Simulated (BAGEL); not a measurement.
# C2H5N (N-methylmethanimine) at B3LYP/6-31G(d) (density fitting with qzvpp-jkfit, spherical functions)

What is the energy change on altering one bond length of C2H5N (N-methylmethanimine) at B3LYP/6-31G* (density fitting with qzvpp-jkfit, spherical functions)? 

The calculation is run with BAGEL 1.2.2.

23 further runs of the same task are left out: 2 that didn't finish, 21 set aside as unsound or not needed.

**Experimental background.**

From NIST CCCBDB, for the gas: dipole moment 1.53 D.

The results are compared with them further down.

### Step 1. Starting point

The species is C2H5N (8 atoms), meant as a singlet with charge 0. SMILES: `C=NC`. The coordinates come from a PBE0-D4/def2-TZVP relaxation.

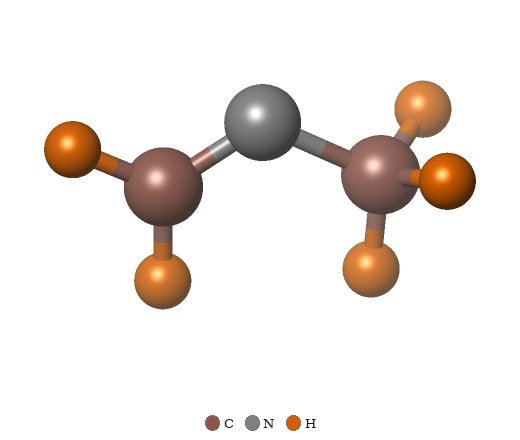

Viewed from a chosen angle; carbon brown, nitrogen grey, hydrogen orange.

### Step 2. The energy at B3LYP/6-31G(d) (density fitting with qzvpp-jkfit, spherical functions)

input.json

```json
{ "bagel" : [

{
  "title" : "molecule",
  "basis" : "6-31gs.json",
  "df_basis" : "qzvpp-jkfit",
  "angstrom" : true,
  "geometry" : [
    { "atom" : "C", "xyz" : [      -0.710300,       0.748600,      -0.789300 ] },
    { "atom" : "N", "xyz" : [       0.446000,       0.313400,      -0.558400 ] },
    { "atom" : "C", "xyz" : [       0.623700,      -0.564000,       0.568100 ] },
    { "atom" : "H", "xyz" : [      -1.585200,       0.492200,      -0.173900 ] },
    { "atom" : "H", "xyz" : [      -0.872600,       1.413800,      -1.636900 ] },
    { "atom" : "H", "xyz" : [      -0.302900,      -0.759200,       1.127700 ] },
    { "atom" : "H", "xyz" : [       1.036200,      -1.514100,       0.218000 ] },
    { "atom" : "H", "xyz" : [       1.365100,      -0.130600,       1.244700 ] }
  ]
},

{
  "title" : "ks",
  "xc_func" : "b3lyp"
},

{
  "title" : "print",
  "file" : "orbitals.molden",
  "orbitals" : true
}

]}
```

The basis set 6-31G* is read from a file made from the Basis Set Exchange's data (not shown).

Run with:

```console
BAGEL_NUM_THREADS=1 BAGEL input.json > input.out
```

What it wrote:

```text
* using 1 threads per process

  ===============================================================
  ===============================================================

  *** Geometry ***

  { "atom" : "C", "xyz" : [     -1.342272,      1.414649,     -1.491561 ] },
  { "atom" : "N", "xyz" : [      0.842818,      0.592240,     -1.055223 ] },
  { "atom" : "C", "xyz" : [      1.178622,     -1.065806,      1.073553 ] },
  { "atom" : "H", "xyz" : [     -2.995594,      0.930123,     -0.328623 ] },
  { "atom" : "H", "xyz" : [     -1.648975,      2.671695,     -3.093293 ] },
  { "atom" : "H", "xyz" : [     -0.572398,     -1.434680,      2.131044 ] },
  { "atom" : "H", "xyz" : [      1.958134,     -2.861234,      0.411960 ] },
  { "atom" : "H", "xyz" : [      2.579665,     -0.246798,      2.352142 ] },

  Number of auxiliary basis functions:      317

  Since a DF basis is specified, we compute 2- and 3-index integrals:
    o Being stored without compression. Storage requirement is 0.007 GB

  Number of basis functions:       52
  Number of electrons      :       24

    * METHOD: MOLECULE                             0.12

  *** Kohn-Sham DFT ***

    * Removing 13497 points whose weight is below 1.00e-10
    * Grid points: 105751

  === Nuclear Repulsion ===
    72.5132543014

       - DIIS with orbital gradients will be used.

  === KS iteration (b3lyp / 6-31gs.json) ===
      0       -111.95690236          0.19758144           0.41
      1       -115.60427654          0.14497514           0.35
      2       -113.29791633          0.27295202           0.29
      3       -128.48525105          0.16639869           0.28
      4       -130.55506777          0.13457215           0.29
      5       -132.48222594          0.08768970           0.29
      6       -133.13685006          0.06531570           0.39
      7       -133.53479662          0.04650007           0.42
      8       -133.92938196          0.00713027           0.32
      9       -133.93746075          0.00306675           0.25
     10       -133.93911937          0.00029447           0.26
     11       -133.93913608          0.00004292           0.25
     12       -133.93913648          0.00001111           0.25
     13       -133.93913650          0.00000275           0.44
     14       -133.93913650          0.00000160           0.39
     15       -133.93913650          0.00000013           0.34
     16       -133.93913650          0.00000008           0.27
     17       -133.93913650          0.00000000           0.25
    * SCF iteration converged.

    * Permanent dipole moment:
           (    0.429722,     0.137403,    -0.315683) a.u.

    * METHOD: KS                                   6.36

    * METHOD: PRINT                                0.01

  ===============================================================
```

It took 6.9 s on 1 thread of Intel Xeon Platinum 8259CL at 2.50GHz (Skylake/Cascade Lake), shared host; peak memory 0.26 GiB.

### Step 3. The distorted shape at the same level

calc.json

```json
{ "bagel" : [

{
  "title" : "molecule",
  "basis" : "6-31gs.json",
  "df_basis" : "qzvpp-jkfit",
  "angstrom" : true,
  "geometry" : [
    { "atom" : "C", "xyz" : [      -0.579027,       0.787071,      -0.881637 ] },
    { "atom" : "N", "xyz" : [       0.577273,       0.351871,      -0.650737 ] },
    { "atom" : "C", "xyz" : [       0.754973,      -0.525529,       0.475763 ] },
    { "atom" : "H", "xyz" : [      -1.585200,       0.492200,      -0.173900 ] },
    { "atom" : "H", "xyz" : [      -0.741327,       1.452271,      -1.729237 ] },
    { "atom" : "H", "xyz" : [      -0.171627,      -0.720729,       1.035363 ] },
    { "atom" : "H", "xyz" : [       1.167473,      -1.475629,       0.125663 ] },
    { "atom" : "H", "xyz" : [       1.496373,      -0.092129,       1.152363 ] }
  ]
},

{ "title" : "ks", "xc_func" : "b3lyp", "charge" : 0 },

{ "title" : "print", "file" : "orbitals.molden", "orbitals" : true }

]}
```

The basis set 6-31G* is read from a file made from the Basis Set Exchange's data (not shown).

Run with:

```console
BAGEL_NUM_THREADS=1 BAGEL calc.json > calc.out
```

What it wrote:

```text
* using 1 threads per process

  ===============================================================
  ===============================================================

  *** Geometry ***

  { "atom" : "C", "xyz" : [     -1.094202,      1.487349,     -1.666052 ] },
  { "atom" : "N", "xyz" : [      1.090888,      0.664940,     -1.229715 ] },
  { "atom" : "C", "xyz" : [      1.426692,     -0.993106,      0.899062 ] },
  { "atom" : "H", "xyz" : [     -2.995594,      0.930123,     -0.328623 ] },
  { "atom" : "H", "xyz" : [     -1.400905,      2.744394,     -3.267784 ] },
  { "atom" : "H", "xyz" : [     -0.324328,     -1.361980,      1.956553 ] },
  { "atom" : "H", "xyz" : [      2.206204,     -2.788535,      0.237469 ] },
  { "atom" : "H", "xyz" : [      2.827735,     -0.174099,      2.177650 ] },

  Number of auxiliary basis functions:      317

  Since a DF basis is specified, we compute 2- and 3-index integrals:
    o Being stored without compression. Storage requirement is 0.007 GB

  Number of basis functions:       52
  Number of electrons      :       24

    * METHOD: MOLECULE                             0.14

  *** Kohn-Sham DFT ***

    * Removing 13287 points whose weight is below 1.00e-10
    * Grid points: 105961

  === Nuclear Repulsion ===
    71.9580245172

       - DIIS with orbital gradients will be used.

  === KS iteration (b3lyp / 6-31gs.json) ===
      0       -111.88245650          0.19598753           0.28
      1       -115.24260071          0.14519286           0.30
      2       -114.15444558          0.23033771           0.36
      3       -129.77543560          0.14725455           0.30
      4       -129.44419612          0.15153143           0.29
      5       -131.21281670          0.11990837           0.30
      6       -131.83437050          0.10490755           0.31
      7       -132.95484280          0.06694252           0.25
      8       -133.88781509          0.01499689           0.26
      9       -133.92097081          0.00627643           0.25
     10       -133.92783481          0.00117261           0.26
     11       -133.92811312          0.00015663           0.25
     12       -133.92811703          0.00008575           0.26
     13       -133.92811847          0.00000937           0.26
     14       -133.92811848          0.00000502           0.29
     15       -133.92811849          0.00000208           0.31
     16       -133.92811849          0.00000020           0.26
     17       -133.92811849          0.00000005           0.25
     18       -133.92811849          0.00000001           0.25
     19       -133.92811849          0.00000000           0.26
    * SCF iteration converged.

    * Permanent dipole moment:
           (    0.350960,     0.128725,    -0.279698) a.u.

    * METHOD: KS                                   6.28

    * METHOD: PRINT                                0.01

  ===============================================================
```

Wall time 6.9 s (1 thread of Intel Xeon Platinum 8259CL at 2.50GHz (Skylake/Cascade Lake), shared host); peak memory 0.27 GiB.

### Step 4. Results

At B3LYP/6-31G* (density fitting with qzvpp-jkfit, spherical functions):

```
                                                         quantity          value
                                        first shape: total energy  -133.93914 Eh
                                       first shape: dipole moment         1.40 D
                                         first shape: HOMO energy       -6.81 eV
                                         first shape: LUMO energy        0.02 eV
                                       first shape: HOMO–LUMO gap        6.83 eV
                                    distorted shape: total energy  -133.92812 Eh
                                   distorted shape: dipole moment         1.19 D
                                     distorted shape: HOMO energy       -6.91 eV
                                     distorted shape: LUMO energy       -0.01 eV
                                   distorted shape: HOMO–LUMO gap        6.89 eV
energy change with the C1–H4 bond stretched from 1.100 to 1.265 Å       0.300 eV
```

What this shows: With the C1–H4 bond stretched from 1.100 to 1.265 Å the energy rises by 0.30 eV (28.9 kJ/mol). The first shape isn't relaxed at this level, so the change isn't measured from a minimum. The measured dipole moment is 1.53 D (NIST CCCBDB); the computed value is 0.13 D (9 %) too low.
